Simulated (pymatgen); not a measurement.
# V₃Co: X-ray and neutron lines compared

V₃Co, cubic, space group Pm3̄n (No. 223); a = 4.621 Å (computed by DFT). Both patterns were computed from this one structure by kinematic theory, for Cu Kα₁ radiation (1.5406 Å) and neutrons of 1.622 Å (nuclear scattering alone). The axis d doesn’t depend on the wavelength, so lines of the same planes stand at the same place.

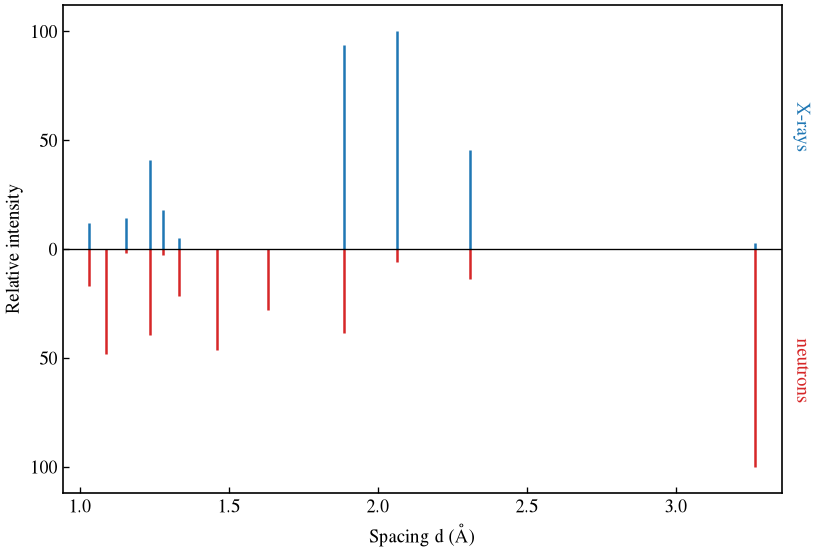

In the range that both cover, (210) (d = 2.066 Å) is the strongest line with X-rays and (110) (d = 3.267 Å) with neutrons. (110) goes from 3 % with X-rays to 100 % with neutrons. (210) goes from 100 % with X-rays to 6 % with neutrons. X-rays scatter from electrons, so Co with 27 of them outweighs V with 23, and the atoms' scattering falls off towards small d. Neutrons scatter from nuclei, without such a fall-off, and with scattering lengths that have nothing to do with the number of electrons: 2.5 fm for Co and −0.4 fm for V. The negative sign of V means a phase opposite to that of the other nuclei. Both patterns are scaled to their strongest line in the range shown; lines under about 2 % are missing. Whether V₃Co takes this structure at room conditions isn't tested here.

Run times and hardware (pymatgen, V3Co), all on 1 thread of Arm Neoverse V1, shared host:

| run | wall time |
| --- | --- |
| X-ray powder pattern | 1.6 s |
| neutron powder pattern | 1.5 s |
